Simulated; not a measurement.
## Geometry relaxation of CaB$_{6}$

- system: CaB$_{6}$ (7 atoms in the cell)
- method: DFT PBEsol, scalar-relativistic, plane waves, PAW, no spin polarisation

The structure derives from an entry of the Crystallography Open Database.

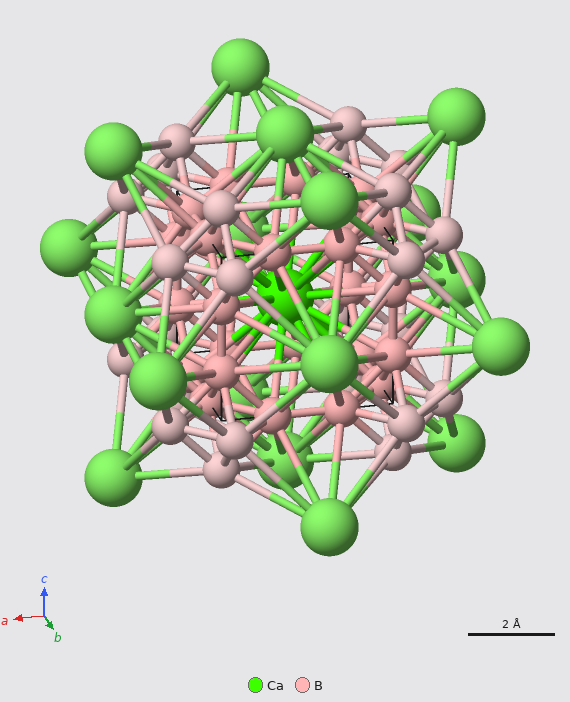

*The structure as given in the input (ball-and-stick view of the cell of the calculation, seen at an oblique angle; neighbours outside the cell are drawn fainter). An atom can appear more than once, as a periodic image.*

Input file:
```yaml
crystal:
  lattice:
    - [4.1233247603, 0.0, 0.0]
    - [0.0, 4.1233247603, 0.0]
    - [0.0, 0.0, 4.1233247603]
  atoms:
    - { symbol: Ca, position: [0.5, 0.5, 0.5] }
    - { symbol: B, position: [0.0, 0.0, 0.2986478463] }
    - { symbol: B, position: [0.0, 0.0, 0.7013521537] }
    - { symbol: B, position: [0.2986478463, 0.0, 0.0] }
    - { symbol: B, position: [0.7013521537, 0.0, 0.0] }
    - { symbol: B, position: [0.0, 0.2986478463, 0.0] }
    - { symbol: B, position: [0.0, 0.7013521537, 0.0] }
basis:
  ecutwfc: 420
kpoints:
  mp_grid: { grid: [10, 10, 10] }
hamiltonian:
  xc: pbesol
scf:
  occupations: { method: gaussian, width: 0.01 }
output:
  forces: true
  stress: true
  eigenvalues: true
relax:
  adjacent_minimum: "off"
  f_tol: 0.005
  max_steps: 80
  cell: { stress_tol: 0.05 }
```

Run as:
```bash
dft run input.yaml --threads 2 --pin off --max-ram 5120MiB --backend cpu --events-out ev --progress --plain --runs-dir out
```

The program's output:
```
Engine: dft, x86_64-unknown-linux-gnu
Pseudopotentials: kind: paw
Pseudopotential: Ca, paw, valence charge 10, recommended cutoff 420 eV (normal), Ca.paw
Pseudopotential: B, paw, valence charge 3, recommended cutoff 420 eV (normal), B.paw
Functional definition: PBEsol
  exchange = pbesol_x
  correlation = pbesol_c
Crystal: 7 atoms, lattice volume = 70.104 Å³
Basis set: ecut = 420 eV, 1357 PW (Γ), exchange–correlation on 60×60×60 points (8 copies of the dense FFT grid, shifted against one another)
Bands: 21, of which v1, the nominal top of the filled ones, is band 14 counted from 1 (13 counted from 0)
Symmetry: 48 space group operations
Space group: Pm-3m (ITA 221), of the structure as read, at distance tolerance 4.1e-5 Å
k-points: 56 of 1000
Non-local potential: Ca, projectors of the file, l = 0: 3, l = 1: 2, l = 2: 2
Non-local potential: B, projectors of the file, l = 0: 2, l = 1: 2, l = 2: 1
PAW form: soft (Blöchl's): semilocal exchange-correlation on the pseudo side does not see the compensation charge
PAW frozen core: Ca, regenerated for the run's functional, and the local potential with it (the file was generated under x = pbe(κ = 0.804, μ = 0.2195149727645171), c = pbe(β = 0.06672455060314922))
PAW frozen core: B, regenerated for the run's functional, and the local potential with it (the file was generated under x = pbe(κ = 0.804, μ = 0.2195149727645171), c = pbe(β = 0.06672455060314922))
PAW one-centre angular grid: Ca, 110 points (default); XC on 64 Gauss nodes
PAW one-centre angular grid: B, 110 points (default); XC on 64 Gauss nodes
Initial density: superposition of atomic densities (neutral atoms: chi_scale 0, normalization atom), corrected by the library's trained network
Initial wavefunctions: pseudopotential atomic-orbital guess
Functional: x = pbesol(κ = 0.804, μ = 0.12345679012345678), c = pbesol(β = 0.046)
SCF iter   1: F=—  HF=-2712.492991 eV  |F-HF|=—  |Δ(HF+E_count)|=         —  Δρ=3.89e-3  dr2=1.83e-2  ethr=1.77e-3  ⟨swp⟩=8.9  Hψ=7756  notcnv=0
preconditioner: auto → Resta (q_TF=auto, 2.341 Å⁻¹)  ε∞=3.8  [insulator: Δε(μ)=0.114 eV  Ē_g=13.507 eV  σ=0.010 eV  W_gap=1.00  n_scr=18 (ndim 8)  ℏωp=22.6 eV  f_vac=0.000  D(μ)=0.00/eV (n_scr^D=0)  ε∞_Penn≈3.8]
SCF iter   2: F=—  HF=-2712.488794 eV  |F-HF|=—  |Δ(HF+E_count)|=   4.20e-3  Δρ=2.02e-3  dr2=4.82e-3  ethr=6.55e-5  ⟨swp⟩=2.3  Hψ=2031  notcnv=0  defer=97
SCF iter   3: F=—  HF=-2712.487611 eV  |F-HF|=—  |Δ(HF+E_count)|=   1.18e-3  Δρ=2.99e-4  dr2=4.87e-5  ethr=1.72e-5  ⟨swp⟩=2.1  Hψ=1870  notcnv=0  defer=97
SCF iter   4: F=—  HF=-2712.487679 eV  |F-HF|=—  |Δ(HF+E_count)|=   6.87e-5  Δρ=6.13e-5  dr2=6.44e-6  ethr=1.74e-7  ⟨swp⟩=2.2  Hψ=1719  notcnv=0  defer=97
SCF iter   5: F=—  HF=-2712.487679 eV  |F-HF|=—  |Δ(HF+E_count)|=   8.23e-7  Δρ=1.83e-5  dr2=2.45e-7  ethr=2.30e-8  ⟨swp⟩=2.6  Hψ=1784  notcnv=0  defer=97
SCF iter   6: F=-2712.487679 eV  HF=-2712.487679 eV  |F-HF|=2.63e-9  |Δ(HF+E_count)|=   2.36e-7  Δρ=3.69e-6  dr2=1.32e-8  ethr=3.57e-10  ⟨swp⟩=8.6  Hψ=5416  notcnv=0
SCF 1 converged in 6 iterations: F = -2712.487679 eV  dr2 = 1.32e-8
  greatest PAW one-centre occupation: 0.995 electrons in one spin orbital (limit 2), on the Ca atom at site 0 (counted from 0), in its partial waves of l = 0
relax step   1: F+E_penalty+E_count = -2712.48767880 eV  Δ(F+E_penalty+E_count) = +0.000e0 eV  max|allowed force component| = 4.761e-2 eV/Å  Δτ_max = 0.0000 Å  P = +0.372 GPa  Ω = 70.104 Å³  (6 SCF iters, dr2 threshold 1.00e-7 eV, accepted)
Crystal: 7 atoms, lattice volume = 70.240 Å³
Initial density: handed on by an earlier stage of this run
Initial wavefunctions: those handed on with the density
iter 1 solved again at ethr=2.64e-7 eV; its pass at ethr=3.10e-3 eV (dr2=7.39e-5 eV) is discarded
SCF iter   1: F=—  HF=-2712.487779 eV  |F-HF|=—  |Δ(HF+E_count)|=         —  Δρ=3.02e-4  dr2=7.36e-5  ethr=2.64e-7  ⟨swp⟩=1.9  Hψ=5672  notcnv=0
preconditioner: auto → Resta (q_TF=auto, 2.341 Å⁻¹)  ε∞=3.8  [insulator: Δε(μ)=0.048 eV  Ē_g=13.537 eV  σ=0.010 eV  W_gap=1.00  n_scr=18 (ndim 8)  ℏωp=22.6 eV  f_vac=0.000  D(μ)=0.00/eV (n_scr^D=0)  ε∞_Penn≈3.8]
SCF iter   2: F=—  HF=-2712.487796 eV  |F-HF|=—  |Δ(HF+E_count)|=   1.69e-5  Δρ=1.48e-4  dr2=1.75e-5  ethr=2.63e-7  ⟨swp⟩=1.1  Hψ=1179  notcnv=0
SCF iter   3: F=-2712.487790 eV  HF=-2712.487790 eV  |F-HF|=4.73e-8  |Δ(HF+E_count)|=   6.07e-6  Δρ=1.21e-5  dr2=1.07e-7  ethr=1.24e-9  ⟨swp⟩=4.1  Hψ=5065  notcnv=0
SCF 2 converged in 3 iterations: F = -2712.487790 eV  dr2 = 1.07e-7
relax step   2: F+E_penalty+E_count = -2712.48779038 eV  Δ(F+E_penalty+E_count) = -1.116e-4 eV  max|allowed force component| = 1.559e-2 eV/Å  Δτ_max = 0.0006 Å  P = +0.102 GPa  Ω = 70.240 Å³  energy of the carried Pulay correction = -2.034e-4 eV  (3 SCF iters, dr2 threshold 3.46e-7 eV, accepted)
Crystal: 7 atoms, lattice volume = 70.294 Å³
iter 1 solved again at ethr=4.66e-8 eV; its pass at ethr=3.10e-3 eV (dr2=1.31e-5 eV) is discarded
SCF iter   1: F=—  HF=-2712.487706 eV  |F-HF|=—  |Δ(HF+E_count)|=         —  Δρ=1.28e-4  dr2=1.30e-5  ethr=4.66e-8  ⟨swp⟩=1.9  Hψ=5669  notcnv=0
preconditioner: auto → Resta (q_TF=auto, 2.340 Å⁻¹)  ε∞=3.8  [insulator: Δε(μ)=0.041 eV  Ē_g=13.536 eV  σ=0.010 eV  W_gap=1.00  n_scr=18 (ndim 8)  ℏωp=22.6 eV  f_vac=0.000  D(μ)=0.02/eV (n_scr^D=0)  ε∞_Penn≈3.8]
SCF iter   2: F=—  HF=-2712.487740 eV  |F-HF|=—  |Δ(HF+E_count)|=   3.43e-5  Δρ=6.38e-5  dr2=3.31e-6  ethr=4.66e-8  ⟨swp⟩=1.1  Hψ=1179  notcnv=0
SCF iter   3: F=—  HF=-2712.487739 eV  |F-HF|=—  |Δ(HF+E_count)|=   1.01e-6  Δρ=6.37e-6  dr2=2.90e-8  ethr=1.18e-8  ⟨swp⟩=2.1  Hψ=1617  notcnv=0
SCF iter   4: F=-2712.487740 eV  HF=-2712.487740 eV  |F-HF|=9.91e-10  |Δ(HF+E_count)|=   1.79e-8  Δρ=1.47e-6  dr2=1.63e-9  ethr=9.29e-11  ⟨swp⟩=4.1  Hψ=3505  notcnv=0
SCF 3 converged in 4 iterations: F = -2712.487740 eV  dr2 = 1.63e-9
relax step   3: F+E_penalty+E_count = -2712.48773950 eV  Δ(F+E_penalty+E_count) = +5.087e-5 eV  max|allowed force component| = 1.213e-3 eV/Å  Δτ_max = 0.0003 Å  P = -0.004 GPa  Ω = 70.294 Å³  energy of the carried Pulay correction = -2.845e-4 eV  (4 SCF iters, dr2 threshold 2.60e-8 eV, accepted)
Initial wavefunctions: pseudopotential atomic-orbital guess (no wavefunctions were taken with the density)
iter 1 solved again at ethr=3.31e-8 eV; its pass at ethr=3.10e-3 eV (dr2=9.26e-6 eV) is discarded
SCF iter   1: F=—  HF=-2712.487973 eV  |F-HF|=—  |Δ(HF+E_count)|=         —  Δρ=7.51e-6  dr2=5.72e-9  ethr=3.31e-8  ⟨swp⟩=3.8  Hψ=11426  notcnv=0
preconditioner: auto → Resta (q_TF=auto, 2.340 Å⁻¹)  ε∞=3.8  [insulator: Δε(μ)=0.040 eV  Ē_g=13.537 eV  σ=0.010 eV  W_gap=1.00  n_scr=18 (ndim 8)  ℏωp=22.6 eV  f_vac=0.000  D(μ)=0.02/eV (n_scr^D=0)  ε∞_Penn≈3.8]
SCF iter   2: F=—  HF=-2712.488011 eV  |F-HF|=—  |Δ(HF+E_count)|=   3.80e-5  Δρ=3.98e-6  dr2=1.64e-9  ethr=2.04e-11  ⟨swp⟩=2.4  Hψ=2007  notcnv=0
SCF iter   3: F=-2712.488011 eV  HF=-2712.488011 eV  |F-HF|=3.73e-11  |Δ(HF+E_count)|=   6.11e-9  Δρ=3.02e-7  dr2=5.60e-11  ethr=1.00e-12  ⟨swp⟩=3.6  Hψ=5090  notcnv=0
SCF 4 converged in 3 iterations: F = -2712.488011 eV  dr2 = 5.60e-11
relax step   4: F+E_penalty+E_count = -2712.48801089 eV  Δ(F+E_penalty+E_count) = -2.714e-4 eV  max|allowed force component| = 1.237e-3 eV/Å  Δτ_max = 0.0000 Å  P = +0.002 GPa  Ω = 70.294 Å³  stress off target by 1.73e-3 GPa  SCF on the basis re-selected at this cell (its energy is not comparable with the rows above)  (3 SCF iters)
```

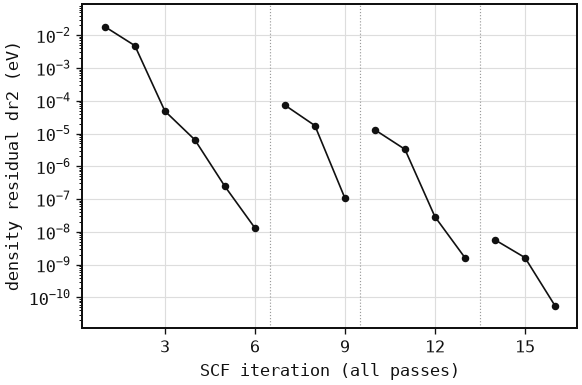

*Convergence of the self-consistent field: density residual dr2 against the SCF iteration. The dotted lines part the SCF passes of the relaxation: geometry steps, rejected trials and re-solves on a re-selected basis.*

The passes take 6, 3, 4 and 3 iterations.

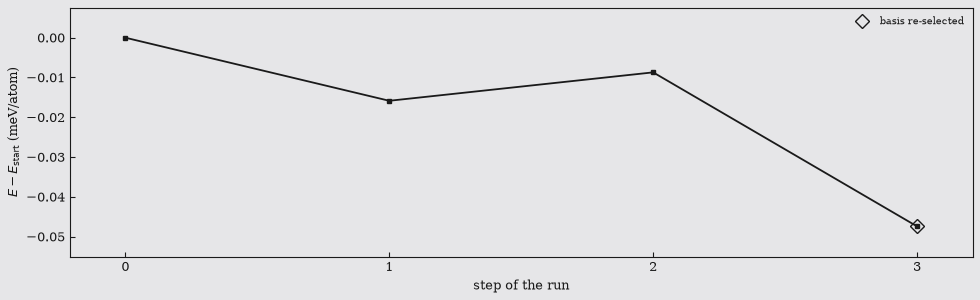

*Progress of the relaxation, step by step (the first geometry is step 0 here and step 1 in the log).*

Over 2 geometry steps the energy falls by next to nothing (0.0 meV per atom). Largest force component: 0.048 eV/Å at the start, 0.0012 eV/Å at the end. Pressure: 0.37 GPa at the start and 0.00 GPa at the end. No atom moves by more than 0.005 Å relative to the cell. Cell: a = b = c 4.123 → 4.127 Å (+0.1 %). Volume +0.3 %. The space group stays Pm-3m (No. 221). A last SCF at the same geometry on a re-selected plane-wave basis shifts the energy by next to nothing (0.0 meV per atom).

```
basis re-selected at this cell: Δ(F+E_penalty+E_count) = -2.714e-4 eV, ΔP = +0.005 GPa vs the last step (what re-selecting the basis moved, of the pressure what is left beyond the Pulay correction that the steps carried, after the strain that the cell walked since its last selection, with what the two solves' SCF thresholds leave and, on support functions, any second-order correction that the steps lacked; it is no measure of the basis error at this ecutwfc). This SCF's stress stands 1.73e-3 GPa from its target on what of the cell is left free (relax.cell.stress_tol is 5.00e-2 GPa) and its largest allowed force component is 1.24e-3 eV/Å (relax.f_tol is 5.00e-3 eV/Å): within both
SCF converged after 3 iterations
Free energy (F): -2712.488011 eV
Harris-Foulkes:  -2712.488011 eV  (|F-HF|=3.73e-11)
Internal energy: -2712.488010 eV  (E = F + TS)
E sigma→0 (E₀):  -2712.488010 eV
Entropy (-TS):   -0.000001 eV (-0.000 meV/atom)
Fermi energy:    8.416095 eV
--- Per-component energies (eV) ---
  E_band       = -89.019373
  E_kinetic    = 578.715208
  E_local      = -857.246818  (includes V_loc(G=0)·N_el)
  E_nonlocal   = 133.495773
  E_hartree    = 269.861284
  E_xc         = -330.567943
  E_vxc        = -402.473156  (∫ρ·V_xc dr)
  E_paw        = -1289.854179  (= ΣΔE_a)
  E_vpaw       = -81.233002  (= ΣTr[D̂ρ^β])
  E_aug_tail   = -0.000021  (compensation charges beyond the density's cutoff)
  E_ewald      = -1217.098374
  E_core_change = 0.207060  (= ΣΔE_core)
  E_smearing   = -0.000001  (= −TS)
  E_closure    = 0.000000  (closes the sum)
  Σ components = -2712.488011   (vs F -2712.488011, Δ=0.00e0)
--- Forces (eV/Å), atoms counted from 1 ---
  atom   1  Ca     0.00000000    -0.00000000     0.00000000
  atom   2  B      0.00000000     0.00000000    -0.00123676
  atom   3  B     -0.00000000    -0.00000000     0.00123676
  atom   4  B     -0.00123676     0.00000000    -0.00000000
  atom   5  B      0.00123676    -0.00000000     0.00000000
  atom   6  B     -0.00000000    -0.00123676    -0.00000000
  atom   7  B      0.00000000     0.00123676     0.00000000
  max |Σ_I F_I| component: 1.06e-17 eV/Å
--- Stress (GPa, compression-positive) ---
        0.001731       0.000000       0.000000
       -0.000000       0.001731      -0.000000
        0.000000      -0.000000       0.001731
  P = ⅓ Tr σ = 0.0017 GPa (0.017 kbar)
--- Band table (eV; the first three rows and the last of 56) ---
  k-point 0: bands = ["-32.4697", "-13.5397", "-13.5397", "-13.5397", "-6.1097", "1.4408", "1.7916", "1.7916", "1.7916", "3.1152", "3.1152", "8.0798", "8.0798", "8.0798", "11.2224", "11.2224", "11.2224", "11.7709", "11.7709", "13.2228", "13.2228"]
  k-point 1: bands = ["-32.4694", "-13.5461", "-13.5390", "-13.5390", "-6.0760", "0.8916", "1.8244", "1.8244", "1.9517", "3.1496", "3.6167", "7.7799", "7.7799", "8.1129", "10.4624", "11.5488", "11.5488", "11.8444", "12.5604", "13.0936", "13.0936"]
  k-point 2: bands = ["-32.4688", "-13.5625", "-13.5371", "-13.5371", "-5.9839", "0.1311", "1.9152", "1.9152", "2.0601", "3.2442", "4.5820", "7.1675", "7.1675", "8.2040", "9.5868", "11.9704", "11.9704", "12.0409", "12.8850", "13.1740", "13.1740"]
  k-point 55: bands = ["-32.4619", "-13.5802", "-13.5802", "-13.5802", "-5.2179", "-0.0928", "-0.0928", "-0.0928", "3.9786", "3.9786", "3.9786", "7.3267", "7.3267", "7.3267", "12.6048", "13.2265", "13.2265", "13.3301", "13.3301", "13.3301", "14.1144"]
--- Relaxed structure (3 steps of the walk, 3 accepted, 1 SCFs on fresh bases) ---
  F+E_penalty+E_count = -2712.48801089 eV   max|allowed force component| = 1.237e-3 eV/Å   (the final SCF, on the basis selected at the relaxed cell)
  cell:  # Å, volume = 70.2937 Å³
    - [4.127041102705559, -2.8888949165808538e-34, -1.6049416203226964e-34]
    - [-2.8888949165808538e-34, 4.127041102705559, 0.0]
    - [-1.6049416203226964e-34, 0.0, 4.127041102705559]
  atoms:
    - { symbol: Ca, position: [0.5, 0.5, 0.5] }
    - { symbol: B, position: [9.390845594558323e-21, 3.756338237823333e-21, 0.29843552382087407] }
    - { symbol: B, position: [9.390845594558336e-21, 3.756338237823335e-21, 0.7015644761791258] }
    - { symbol: B, position: [0.29843552382087407, 3.7563382378233845e-21, 3.756338237823334e-21] }
    - { symbol: B, position: [0.7015644761791258, 3.7563382378233025e-21, 3.756338237823335e-21] }
    - { symbol: B, position: [9.390845594558279e-21, 0.29843552382087407, 3.756338237823344e-21] }
    - { symbol: B, position: [9.39084559455836e-21, 0.7015644761791258, 3.756338237823331e-21] }
```

Trajectory as extended XYZ (Å, eV, eV/Å), 4 frames, from step=1 to step=4:
```
7
Lattice="4.1233 0.0000 0.0000 0.0000 4.1233 0.0000 0.0000 0.0000 4.1233" Properties=species:S:1:pos:R:3:forces:R:3 step=1 energy=-2712.48768 pressure_GPa=0.37
Ca    2.0617    2.0617    2.0617    0.0000   0.0000   0.0000
B     0.0000    0.0000    1.2314    0.0000   0.0000  -0.0476
B     0.0000    0.0000    2.8919    0.0000   0.0000   0.0476
B     1.2314    0.0000    0.0000   -0.0476   0.0000   0.0000
B     2.8919    0.0000    0.0000    0.0476   0.0000   0.0000
B     0.0000    1.2314    0.0000    0.0000  -0.0476   0.0000
B     0.0000    2.8919    0.0000    0.0000   0.0476   0.0000
7
Lattice="4.1260 0.0000 0.0000 0.0000 4.1260 0.0000 0.0000 0.0000 4.1260" Properties=species:S:1:pos:R:3:forces:R:3 step=2 energy=-2712.48779 pressure_GPa=0.10
Ca    2.0630    2.0630    2.0630    0.0000   0.0000   0.0000
B     0.0000    0.0000    1.2316    0.0000   0.0000  -0.0156
B     0.0000    0.0000    2.8944    0.0000   0.0000   0.0156
B     1.2316    0.0000    0.0000   -0.0156   0.0000   0.0000
B     2.8944    0.0000    0.0000    0.0156   0.0000   0.0000
B     0.0000    1.2316    0.0000    0.0000  -0.0156   0.0000
B     0.0000    2.8944    0.0000    0.0000   0.0156   0.0000
7
Lattice="4.1270 0.0000 0.0000 0.0000 4.1270 0.0000 0.0000 0.0000 4.1270" Properties=species:S:1:pos:R:3:forces:R:3 step=3 energy=-2712.48774 pressure_GPa=-0.00
Ca    2.0635    2.0635    2.0635    0.0000   0.0000   0.0000
B     0.0000    0.0000    1.2317    0.0000   0.0000  -0.0012
B     0.0000    0.0000    2.8954    0.0000   0.0000   0.0012
B     1.2317    0.0000    0.0000   -0.0012   0.0000   0.0000
B     2.8954    0.0000    0.0000    0.0012   0.0000   0.0000
B     0.0000    1.2317    0.0000    0.0000  -0.0012   0.0000
B     0.0000    2.8954    0.0000    0.0000   0.0012   0.0000
7
Lattice="4.1270 0.0000 0.0000 0.0000 4.1270 0.0000 0.0000 0.0000 4.1270" Properties=species:S:1:pos:R:3:forces:R:3 step=4 energy=-2712.48801 pressure_GPa=0.00
Ca    2.0635    2.0635    2.0635    0.0000   0.0000   0.0000
B     0.0000    0.0000    1.2317    0.0000   0.0000  -0.0012
B     0.0000    0.0000    2.8954    0.0000   0.0000   0.0012
B     1.2317    0.0000    0.0000   -0.0012   0.0000   0.0000
B     2.8954    0.0000    0.0000    0.0012   0.0000   0.0000
B     0.0000    1.2317    0.0000    0.0000  -0.0012   0.0000
B     0.0000    2.8954    0.0000    0.0000   0.0012   0.0000
```

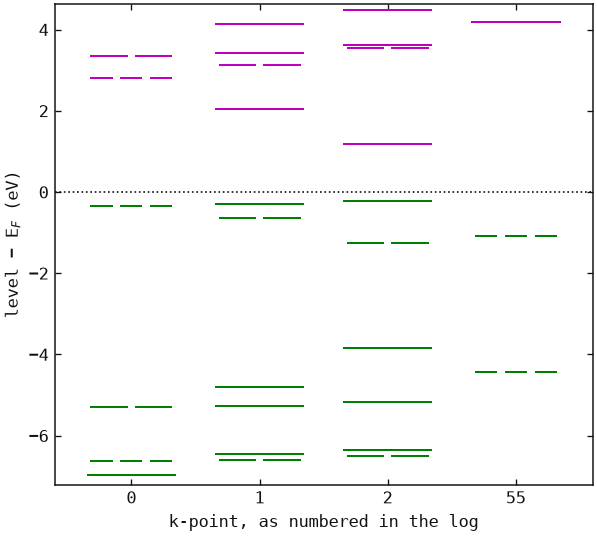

*Kohn–Sham levels near the Fermi level (dotted) at the few k-points that the log prints; levels within 0.02 eV of each other stand side by side.*

Among these points the highest filled and lowest empty levels are 1.38 eV apart; the gap on the full mesh, 0.04 eV, has an edge at a point that isn't printed.

Results in brief:

- outcome: converged
- space group (tolerance 0.01 Å): Pm-3m (221)
- electrons treated: 28
- free energy: −2712.4880 eV
- Fermi energy: 8.416 eV
- gap on the k-point mesh: 0.04 eV
- pressure: 0.00 GPa
- final volume: 70.29 Å³
- largest force (length of the vector) at the end: 0.001 eV/Å
- final cell: a = 4.127 Å, b = 4.127 Å, c = 4.127 Å, α = 90.00°, β = 90.00°, γ = 90.00°
- hardware: 2 threads of Intel Xeon (Sapphire Rapids), 32 GiB of memory available, shared host
- wall time: 6.4 s (CPU time 12 s)
- peak memory: 0.45 GiB
